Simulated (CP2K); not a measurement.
# CHCl3 (chloroform) at PM6

What is the energy change on altering one bond length of CHCl3 (chloroform) at PM6? 

The calculation is run with CP2K 2026.2.

7 further runs of the same task are left out: 5 that didn't finish, 2 set aside as unsound or not needed.

**Experimental background.**

NIST CCCBDB quotes, for the gas: dipole moment 1.01 D.

The runs below are set against these values where they give the same quantity.

### 1 The structure to begin with

CHCl3: 5 atoms, total charge 0, spin state singlet. SMILES: `ClC(Cl)Cl`. The coordinates come from a PBE0-D4/def2-TZVP relaxation.

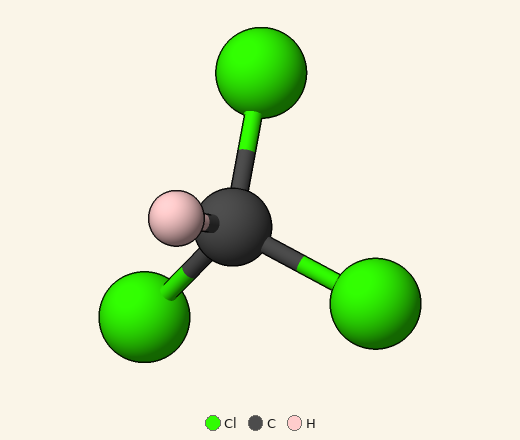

Viewed from a chosen angle; chlorine green, carbon dark grey, hydrogen pink.

### 2 The energy at PM6

The input, molecule.pdb:

```
HETATM    1 Cl   MOL A   1      -0.671   0.393   1.545  1.00  0.00          CL
HETATM    2 C    MOL A   1       0.050   0.087  -0.029  1.00  0.00           C
HETATM    3 Cl   MOL A   1       1.234  -1.211   0.056  1.00  0.00          CL
HETATM    4 Cl   MOL A   1      -1.182  -0.257  -1.237  1.00  0.00          CL
HETATM    5 H    MOL A   1       0.570   0.988  -0.336  1.00  0.00           H
END
```

The input, run.inp:

```
&GLOBAL
  PROJECT run
  RUN_TYPE ENERGY
  PRINT_LEVEL MEDIUM
&END GLOBAL

&FORCE_EVAL
  METHOD QUICKSTEP
  &DFT
    &QS
      METHOD PM6
      EPS_DEFAULT 1.0E-10
      &SE
        &COULOMB
          CUTOFF [angstrom] 50
          RC_RANGE [angstrom] 0
        &END COULOMB
        &EXCHANGE
          CUTOFF [angstrom] 50
          RC_RANGE [angstrom] 0
        &END EXCHANGE
      &END SE
    &END QS
    &POISSON
      PERIODIC NONE
      POISSON_SOLVER ANALYTIC
    &END POISSON
    # SCF settings
    &SCF
      SCF_GUESS ATOMIC
      EPS_SCF 1.0E-07
      MAX_SCF 100
      &DIAGONALIZATION
        ALGORITHM STANDARD
      &END DIAGONALIZATION
      &MIXING
        METHOD DIRECT_P_MIXING
        ALPHA 0.4
      &END MIXING
    &END SCF
    # extra output
    &PRINT
      &MOMENTS
        PERIODIC F
        REFERENCE COM
        MAX_MOMENT 1
      &END MOMENTS
      &MO ON
        ENERGIES T
        OCCUPATION_NUMBERS T
        NDIGITS 6
        &EACH
          QS_SCF 0
        &END EACH
        ADD_LAST NUMERIC
      &END MO
      &HIRSHFELD OFF
      &END HIRSHFELD
    &END PRINT
  &END DFT
  # structure
  &SUBSYS
    # box in angstrom
    &CELL
      ABC 18.4 18.2 18.8
      PERIODIC NONE
    &END CELL
    &TOPOLOGY
      COORD_FILE_NAME molecule.pdb
      COORD_FILE_FORMAT PDB
      CONN_FILE_FORMAT OFF
      &CENTER_COORDINATES
      &END CENTER_COORDINATES
    &END TOPOLOGY
  &END SUBSYS
&END FORCE_EVAL
```

Started as:

```
$ OMP_NUM_THREADS=1 cp2k.psmp -i run.inp -o run.out
```

The log of the run:

```text
CP2K| version string:                                       CP2K version 2026.2
[...]
 GLOBAL| Method name                                                        CP2K
[...]
 GLOBAL| Run type                                                         ENERGY
[...]
                             - Atoms:                                          5
[...]
                             - Spherical basis functions:                     32
[...]
 Number of electrons:                                                         26
[...]
     1 P_Mix/Diag. 0.40E+00    0.0     0.67092795       -30.2976809025 -3.03E+01
[...]
    18 DIIS/Diag.  0.75E-07    0.0     0.00000008       -33.0548124152 -6.39E-14
  *** SCF run converged in    18 steps ***
  Core-core repulsion energy [eV]:                           1412.18081634694522
  Core Hamiltonian energy [eV]:                             -1421.43615657662008
  Two-electron integral energy [eV]:                        -1780.42369741537482
  Electronic energy [eV]:                                   -2311.64800528430760
  Total energy [eV]:                                         -899.46718893736227
  Atomic reference energy [eV]:                               898.61788941330531
  Heat of formation [kcal/mol]:                               -19.58531384986659
[...]
 SE_DIPOLE| Moment [Debye]         -0.59013789      -1.02694982       0.34135374
 SE_DIPOLE| Derivative [a.u.]       0.00000000       0.00000000       0.00000000
 ENERGY| Total FORCE_EVAL ( QS ) energy [hartree]            -33.054812415232796
[...]
```

It took 0.26 s on 1 thread of Arm Neoverse V1, shared host.

### 3 The distorted shape, same level

The input, molecule.pdb:

```
HETATM    1 Cl   MOL A   1       0.315   0.668   2.511  1.00  0.00          CL
HETATM    2 C    MOL A   1       1.036   0.362   0.936  1.00  0.00           C
HETATM    3 Cl   MOL A   1       2.220  -0.936   1.022  1.00  0.00          CL
HETATM    4 Cl   MOL A   1      -1.182  -0.257  -1.237  1.00  0.00          CL
HETATM    5 H    MOL A   1       1.556   1.263   0.630  1.00  0.00           H
END
```

The input, molecule.inp:

```
&GLOBAL
 PROJECT molecule
 RUN_TYPE ENERGY
 PRINT_LEVEL MEDIUM
&END GLOBAL
&FORCE_EVAL
 METHOD QS
 &DFT
  &QS
   METHOD PM6
   EPS_DEFAULT 1.0E-10
   &SE
    &COULOMB
     CUTOFF [angstrom] 50
     RC_RANGE [angstrom] 0
    &END COULOMB
    &EXCHANGE
     CUTOFF [angstrom] 50
     RC_RANGE [angstrom] 0
    &END EXCHANGE
   &END SE
  &END QS
  &POISSON
   PERIODIC NONE
   POISSON_SOLVER ANALYTIC
  &END POISSON
  &SCF
   SCF_GUESS ATOMIC
   EPS_SCF 1.0E-07
   MAX_SCF 100
   &DIAGONALIZATION
    ALGORITHM STANDARD
   &END DIAGONALIZATION
   &MIXING
    METHOD DIRECT_P_MIXING
    ALPHA 0.4
   &END MIXING
  &END SCF
  &PRINT
   &MOMENTS
    PERIODIC F
    REFERENCE COM
    MAX_MOMENT 1
   &END MOMENTS
   &MO ON
    ENERGIES T
    OCCUPATION_NUMBERS T
    NDIGITS 6
    &EACH
     QS_SCF 0
    &END EACH
    ADD_LAST NUMERIC
   &END MO
   &HIRSHFELD OFF
   &END HIRSHFELD
  &END PRINT
 &END DFT
 &SUBSYS
  &CELL
   ABC 19.4 18.2 19.7
   PERIODIC NONE
  &END CELL
  &TOPOLOGY
   COORD_FILE_NAME molecule.pdb
   COORD_FILE_FORMAT PDB
   CONN_FILE_FORMAT OFF
   &CENTER_COORDINATES
   &END CENTER_COORDINATES
  &END TOPOLOGY
 &END SUBSYS
&END FORCE_EVAL
```

Started as:

```
$ OMP_NUM_THREADS=1 cp2k.psmp molecule.inp > molecule.out
```

The log of the run:

```text
CP2K| version string:                                       CP2K version 2026.2
[...]
 GLOBAL| Method name                                                        CP2K
[...]
 GLOBAL| Run type                                                         ENERGY
[...]
                             - Atoms:                                          5
[...]
                             - Spherical basis functions:                     32
[...]
 Number of electrons:                                                         26
[...]
     1 P_Mix/Diag. 0.40E+00    0.0     0.73430962       -30.4747306598 -3.05E+01
[...]
    29 DIIS/Diag.  0.90E-07    0.0     0.00000007       -32.8916259997 -2.34E-13
  *** SCF run converged in    29 steps ***
  Core-core repulsion energy [eV]:                           1204.60443175509727
  Core Hamiltonian energy [eV]:                             -1416.49624560206212
  Two-electron integral energy [eV]:                        -1366.26969379587922
  Electronic energy [eV]:                                   -2099.63109250000161
  Total energy [eV]:                                         -895.02666074490435
  Atomic reference energy [eV]:                               898.61788941330531
  Heat of formation [kcal/mol]:                                82.81570704441963
[...]
 SE_DIPOLE| Moment [Debye]         -5.71329403      -1.76434272      -5.41354429
 SE_DIPOLE| Derivative [a.u.]       0.00000000       0.00000000       0.00000000
 ENERGY| Total FORCE_EVAL ( QS ) energy [hartree]            -32.891625999728682
[...]
```

Run time: 0.28 s. Hardware: 1 thread of Arm Neoverse V1, shared host.

### 4 Summary of results

At PM6:

| quantity | value |
| --- | --- |
| first shape: total energy | -33.05481 Eh |
| first shape: dipole moment | 1.23 D |
| first shape: HOMO energy | -11.29 eV |
| first shape: heat of formation | -19.6 kcal/mol |
| distorted shape: total energy | -32.89163 Eh |
| distorted shape: dipole moment | 8.07 D |
| distorted shape: HOMO energy | -9.56 eV |
| distorted shape: heat of formation | 82.8 kcal/mol |
| energy change with the C2–Cl4 bond stretched from 1.759 to 3.166 Å | 4.441 eV |

What this shows: One bond (distorted shape) is far stretched, which a spin-restricted single reference describes badly. With the C2–Cl4 bond stretched from 1.759 to 3.166 Å the energy rises by 4.44 eV (102 kcal/mol). The first shape isn't relaxed at this level, so the change isn't measured from a minimum. A restricted reference can't describe the breaking bond well at this length. The measured dipole moment is 1.01 D (NIST CCCBDB); the computed value is 0.22 D (22 %) too high.
